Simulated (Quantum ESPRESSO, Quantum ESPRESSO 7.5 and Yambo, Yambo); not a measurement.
# MgF2 (Sellaite): one start, several treatments of the self-energy

Wanted: the gap of MgF2 (Sellaite) under several approximations, with cost.

Calculated with Quantum ESPRESSO 7.5 and Yambo 5.3.0; PBE and many-body steps on it, plane waves.

### Step 1. Starting point

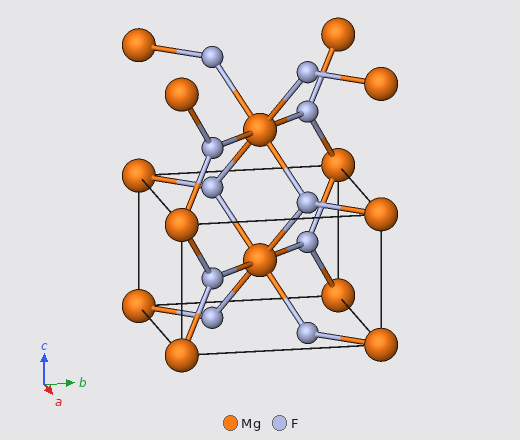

The cell as given, slightly off an axis (magnesium orange, fluorine light blue). 1×1×2 cells are drawn. Some periodic images of atoms are drawn too.

Structure file:

```cif
data_structure
_symmetry_space_group_name_H-M 'P 1'
_symmetry_Int_Tables_number 1
_cell_length_a 4.6250
_cell_length_b 4.6250
_cell_length_c 3.0520
_cell_angle_alpha 90.000
_cell_angle_beta 90.000
_cell_angle_gamma 90.000
_cell_volume 65.28
loop_
_atom_site_label
_atom_site_type_symbol
_atom_site_fract_x
_atom_site_fract_y
_atom_site_fract_z
_atom_site_occupancy
Mg1 Mg 0.00000 0.00000 0.00000 1
Mg2 Mg 0.50000 0.50000 0.50000 1
F3 F 0.30300 0.30300 0.00000 1
F4 F 0.19700 0.80300 0.50000 1
F5 F 0.69700 0.69700 0.00000 1
F6 F 0.80300 0.19700 0.50000 1
```

The cell and positions come from the Crystallography Open Database and are kept as given unless a step says otherwise.

### Step 2. Empty states on the mesh, 4×4×4 mesh, 296 bands

This step: Quantum ESPRESSO 7.5; DFT, PBE, plane waves, norm-conserving pseudopotentials.

The sums over transitions need many empty states on a uniform mesh; this step solves for them.

pw.in

```
&control
  calculation = 'nscf'
  prefix = 'x'
  outdir = 'o'
  pseudo_dir = 'pseudo'
/
&system
  ibrav = 0
  nat = 6
  ntyp = 2
  ecutwfc = 76.0
  nbnd = 296
  force_symmorphic = .true.
/
&electrons
  conv_thr = 1e-9
  electron_maxstep = 80
  diago_full_acc = .true.
  diago_thr_init = 5e-6
/
ATOMIC_SPECIES
  Mg 24.305 Mg.upf
  F 18.998 F.upf
CELL_PARAMETERS angstrom
  4.6250000000 0.0000000000 0.0000000000
  0.0000000000 4.6250000000 0.0000000000
  0.0000000000 0.0000000000 3.0520000000
ATOMIC_POSITIONS crystal
  Mg 0.0000000000 0.0000000000 0.0000000000
  Mg 0.5000000000 0.5000000000 0.5000000000
  F 0.3030000000 0.3030000000 0.0000000000
  F 0.1970000000 0.8030000000 0.5000000000
  F 0.6970000000 0.6970000000 0.0000000000
  F 0.8030000000 0.1970000000 0.5000000000
K_POINTS automatic
  4 4 4 0 0 0
```

Command:

```console
$ OMP_NUM_THREADS=1 mpirun -n 4 pw.x -nk 4 -in pw.in > pw.out
```

Log:

```text
Program PWSCF v.7.5 starts

     This program is part of the open-source Quantum ESPRESSO suite
     for quantum simulation of materials; please cite
         "P. Giannozzi et al., J. Phys.:Condens. Matter 21 395502 (2009);
         "P. Giannozzi et al., J. Phys.:Condens. Matter 29 465901 (2017);
         "P. Giannozzi et al., J. Chem. Phys. 152 154105 (2020);
     in publications or presentations arising from this work. More details at

     Atomic positions and unit cell read from directory:
     o/x.save/

     Message from routine setup:
[...]
k = 0.0000 0.0000-0.7577 (  4944 PWs)   bands (ev):

[...]
[... 25 further rows ...]
   141.4233 141.4233 141.5998 141.5998 142.2993 142.2993 143.8337 143.8337
   144.2195 144.2195 144.5381 144.5381 145.2051 145.2051 146.7279 146.7279

          k = 0.0000 0.2500 0.0000 (  4916 PWs)   bands (ev):

     [... further k-points ...]

     highest occupied, lowest unoccupied level (ev):     2.4127    9.5641

     XML data file, pseudopotentials, collected wavefunctions

=------------------------------------------------------------------------------=
   JOB DONE.
=------------------------------------------------------------------------------=
```

Elapsed: 1.7 min, on 4 MPI ranks of Arm Neoverse V1, shared host; peak memory 0.72 GiB.

This step gave:

```yaml
gap: 7.151 eV
k_of_the_valence_top: 0, 0, 0
k_of_the_conduction_bottom: 0, 0, 0
least_direct_gap: 7.151 eV
k_points_computed: 21
lowest_point_of_the_top_converged_band_above_the_valence_top: 143.5006 eV
```

On this mesh the gap is 7.151 eV.

The density comes from a self-consistent run that is not shown.

### Step 3. Conversion and set-up

This step: Yambo 5.3.0; conversion and set-up on PBE, plane waves, norm-conserving pseudopotentials.

The states are converted to the many-body program's format and the q mesh is built.

Command:

```console
$ (cd o/x.save; p2y > p2y.log; mv SAVE ../..); yambo > setup.log
```

Log:

```text
 Yambo, version 5.3.0

 [02] CORE Variables Setup
 =========================

  [02.01] Unit cells
  ==================

  Cell kind             :  Unknown
  Atoms in the cell     :  Mg  F
  number of Mg atoms    :  2
  number of F  atoms    :   4

  List of atomic masses
  Mass of Mg    :  24.30500
  Mass of F     :  18.99800

  List of atomic coordinates    : [cc]
  Mg1       :  0.000000  0.000000  0.000000  order 1
  Mg2       :  4.369992  4.369992  2.883722  order 2
  F1       :  2.648215  2.648215  0.000000  order 3
  F2       :  1.721777  7.018207  2.883722  order 4
[...]
K/Q-points units:
 rlu = crystal or reduced units; cc = cartesian coordinates; iku = interal k-units

 Q [ 1]         [rlu]:  0.000000  0.000000  0.000000
 Q [ 2]         [rlu]:  0.000000  0.000000  0.250000
 Q [ 3]         [rlu]:  0.000000  0.000000 -0.500000
[...]
Q [ 8]         [rlu]:  0.000000 -0.500000  0.250000
 Q [ 9]         [rlu]:  0.000000 -0.500000 -0.500000
 Q [10]         [rlu]:  0.250000  0.250000  0.000000
     [... 9 further rows ...]
 Q [20]         [rlu]: -0.250000  0.250000 -0.250000
 Q [21]         [rlu]: -0.250000  0.250000  0.500000

  [03.01] X indexes
  =================

   [03.01.01] Sigma indexes
   ========================

 [06] Game Over & Game summary
```

### Step 4. G0W0, Godby-Needs plasmon pole

Now the one-shot GW correction: screening in the RPA, then the self-energy of the levels asked for.

This step: G0W0 on PBE, plane waves, norm-conserving pseudopotentials.

gw2.in

```
HF_and_locXC
gw0
dyson
ppa
em1d
rim_cut
RandQpts= 1000000
RandGvec= 1 RL
EXXRLvcs= 76 Ry
VXCRLvcs= 304 Ry
Chimod= "HARTREE"
% BndsRnXp
 1 | 135 |
%
NGsBlkXp= 10 Ry
% LongDrXp
 1 | 1 | 1 |
%
% GbndRnge
 1 | 135 |
%
DysSolver= "n"
ExtendOut
PPAPntXp= 27.21138 eV
% QPkrange
 1 | 1 | 23 | 26 |
%
```

Command:

```console
$ OMP_NUM_THREADS=1 mpirun -n 4 yambo -F gw2.in -J gw2 -C gw2 > gw2.log
```

Log:

```text
 Yambo, version 5.3.0

 [02] CORE Variables Setup
 =========================

  [... cell, symmetries and grids as in the set-up ...]

  [02.05] Energies & Occupations
  ==============================

  [X] === General ===
  [X] Electronic Temperature                        :  0.000000  0.000000 [eV K]
  [X] Bosonic    Temperature                        :  0.000000  0.000000 [eV K]
  [X] Finite Temperature mode                       : no
  [X] El. density                                   :  0.73525E+24 [cm-3]
  [X] Fermi Level                                   :  2.412668 [eV]

  [X] === Gaps and Widths ===
  [X] Conduction Band Min                           :  7.151464 [eV]
  [X] Valence Band Max                              :  0.000000 [eV]
  [X] Filled Bands                                  :  24
  [X] Empty Bands                                   :   25  296
  [X] Direct Gap                                    :  7.151464 [eV]
  [X] Direct Gap localized at k                     :  1
  [X] Indirect Gap                                  :  7.151464 [eV]
  [X] Indirect Gap between kpts                     :  1  1
  [X] Last valence band width                       :  0.845480 [eV]
  [X] 1st conduction band width                     :  6.210616 [eV]

 [03] Transferred momenta grid and indexing
 ==========================================

 IBZ Q-points                                      :  21
 BZ  Q-points                                      :   64

 K/Q-points units:
 rlu = crystal or reduced units; cc = cartesian coordinates; iku = interal k-units

 Q [ 1]         [rlu]:  0.000000  0.000000  0.000000
 Q [ 2]         [rlu]:  0.000000  0.000000  0.250000
 Q [ 3]         [rlu]:  0.000000  0.000000 -0.500000
 Q [ 4]         [rlu]:  0.000000  0.250000  0.000000
 Q [ 5]         [rlu]:  0.000000  0.250000  0.250000
 Q [ 6]         [rlu]:  0.000000  0.250000 -0.500000
 Q [ 7]         [rlu]:  0.000000 -0.500000  0.000000
 Q [ 8]         [rlu]:  0.000000 -0.500000  0.250000
 Q [ 9]         [rlu]:  0.000000 -0.500000 -0.500000
 Q [10]         [rlu]:  0.250000  0.250000  0.000000
     [... 9 further rows ...]
 Q [20]         [rlu]: -0.250000  0.250000 -0.250000
 Q [21]         [rlu]: -0.250000  0.250000  0.500000

 [04] Coloumb potential Random Integration (RIM)
 ===============================================

  [04.01] RIM initialization
  ==========================

  * Diagonal components only detected *

  8 x (sBL volume)        :  0.070379 [a.u.]
  sBZ random points       :  1000000
  Points outside the sBZ  :   7992674
  RL volume               :  0.563034 [a.u.]
  Integrated volume       :  0.563551 [a.u.]

  [04.02] RIM integrals
  =====================

  Gamma point sphere radius             :  0.074891 [a.u.]
  Points outside the sphere             :   799783
  [Int_sBZ(q=0) 1/q^2]*(Vol_sBZ)^(-1/3) =:  7.529500
                                 should be <:  7.795600

  Summary of Coulomb integrals for non-metallic bands |Q|[au] RIM/Bare

  Q [1] 0.100000E-4 0.965865 * Q [4] 0.179725 0.947720
  Q [19] 0.254170 0.992136 * Q [10] 0.254170 0.991286
  Q [2] 0.272356 1.183800 * Q [5] 0.326311 1.093617
  Q [7] 0.359451 0.991474 * Q [11] 0.372532 1.055043
  Q [20] 0.372532 1.055038 * Q [13] 0.401878 0.995020
  Q [8] 0.450979 1.022924 * Q [14] 0.485473 1.016991
  Q [16] 0.508340 0.998172 * Q [3] 0.544711 1.045632
  Q [6] 0.573595 1.037236 * Q [17] 0.576704 1.008570
  Q [12] 0.601093 1.030719 * Q [21] 0.601093 1.031385
  Q [9] 0.652622 1.022178 * Q [15] 0.676917 1.019030
  Q [18] 0.745064 1.013318

 [WARNING] [Xp] User bands 1-135 break level degeneracy

 [05] Dipoles
 ============

  [05.01] Setup: observables and procedures
  =========================================

  [WARNING] [x,Vnl] slows the Dipoles computation. To neglect it rename the ns.kb_pp file

 [06] Dynamic Dielectric Matrix (PPA)
 ====================================

 [WR./gw2//ndb.pp]---------------------------------------------------------------
  Brillouin Zone Q/K grids (IBZ/BZ)                :   21   64   21   64
  RL vectors                                       :   6217 [WF]
  Coulomb cutoff potential                         : none
  Electronic Temperature                           :  0.000000 [K]
  Bosonic    Temperature                           :  0.000000 [K]
  PPA    diel. fun.  energies                      : Perdew, Burke & Ernzerhof(X)+Perdew, Burke & Ernzerhof(C)
  wavefunctions                                    : Perdew, Burke & Ernzerhof(X)+Perdew, Burke & Ernzerhof(C)
  Global Gauge                                     : length
  X matrix size                                    :  257
  X band range                                     :    1  135
  X e/h energy range                               : -1.000000 -1.000000 [eV]
  X Time ordering                                  : R
  X Hxc Kernel                                     : HARTREE
  X Drude frequency                                :  0.000000  0.000000
  X poles                                          :  100.0000 [o/o]
  RL vectors in the sum                            :   6217
  [r,Vnl] included                                 : yes
  Field direction                                  :  0.577350E-5  0.577350E-5  0.577350E-5
  BZ energy Double Grid                            : no
  BZ energy DbGd points                            : 0
  BZ Q point size factor                           : -1.000000
  X Optical Averaged directions                    : none

 [07] Local Exchange-Correlation + Non-Local Fock
 ================================================

 [VXC] Plane waves :   39381
 [EXS] Plane waves :   4937

 QP @ state[ 1 ] K range:  1  1
 QP @ state[ 1 ] b range:  23  26

 [xc] Functional : Perdew, Burke & Ernzerhof(X)+Perdew, Burke & Ernzerhof(C)
 [xc] LIBXC used to calculate xc functional
  PP Number of Atomic Species                      :  2
  NLCC RL compoments                               :   39381
  PP Number of Atomic Species                      :  2
  NLCC RL compoments                               :   39381

 [xc] E_xc :  -34.71706 [Ha]
      E_xc :  -69.43412 [Ry]

  Local XC kind (lXC) : Perdew, Burke & Ernzerhof(X)+Perdew, Burke & Ernzerhof(C)
  Non-Local XC kind (nlXC) : Hartree-Fock

  Corrections @ K [1] :  [eV]
 <23|nlXC|23> = -30.85452  0.13561E-16 <23|lXC|23> = -23.17976  0.000000
 <24|nlXC|24> = -31.03067  0.84255E-18 <24|lXC|24> = -23.22993  0.000000
 <25|nlXC|25> = -6.598233  0.18208E-18 <25|lXC|25> = -11.04286  0.000000
 <26|nlXC|26> = -5.042689  0.24037E-18 <26|lXC|26> = -10.20882 -0.18882E-15

 [08] Dyson equation: Newton solver
 ==================================

  [08.01] G0W0 (W PPA)
  ====================

  [  GW  ] Bands range     :    1  135
  [GW/PPA] G damping       :  0.100000 [eV]

  QP @ state[ 1 ] K range:  1  1
  QP @ state[ 1 ] b range:  23  26

   Sc/G bands                                       :    1  135
   Sc/G damping                                     :  0.100000 ev
   Sc bands terminator                              : no
   Sx RL components                                 :   4937

   QP @ state[ 1 ] K range                          :  1  1
   QP @ state[ 1 ] b range                          :  23  26
   GF energies kind                                 : Perdew, Burke & Ernzerhof(X)+Perdew, Burke & Ernzerhof(C)
   GF WF`s kind                                     : Perdew, Burke & Ernzerhof(X)+Perdew, Burke & Ernzerhof(C)
   Xs energies kind                                 : Perdew, Burke & Ernzerhof(X)+Perdew, Burke & Ernzerhof(C)
   Xs WF`s kind                                     : Perdew, Burke & Ernzerhof(X)+Perdew, Burke & Ernzerhof(C)

 [11] Game Over & Game summary
```

This step gave:

| Item | Value |
| --- | --- |
| G0W0 gap on the points computed | 11.12 eV |
| starting gap on the mesh | 7.151 eV |
| k of the valence top | 0, 0, 0 |
| k of the conduction bottom | 0, 0, 0 |
| least direct G0W0 gap on the computed points | 11.12 eV |
| Z at the valence top | 0.8329 |
| Z at the conduction bottom | 0.8987 |

The gap on the mesh goes from 7.15 eV to 11.12 eV, a correction of +3.97 eV.

[end of part 1 of 2]

[Paths, hosts, dates, memory and timing lines, banners, echoed tables and standing remarks are left out of the program output.]

[Logs are printed without paths, hosts, clocks, repeated set-up lines and the standing remarks that a program may print on its own settings, such as how far it seeks lower states.]

[Runs of the session that timed out or met a known fault of the program may be left out.]

[Hosts, paths, dates, database ids (printed as entryN), source tags and the programs' standing remarks are cut or masked in the printed files.]
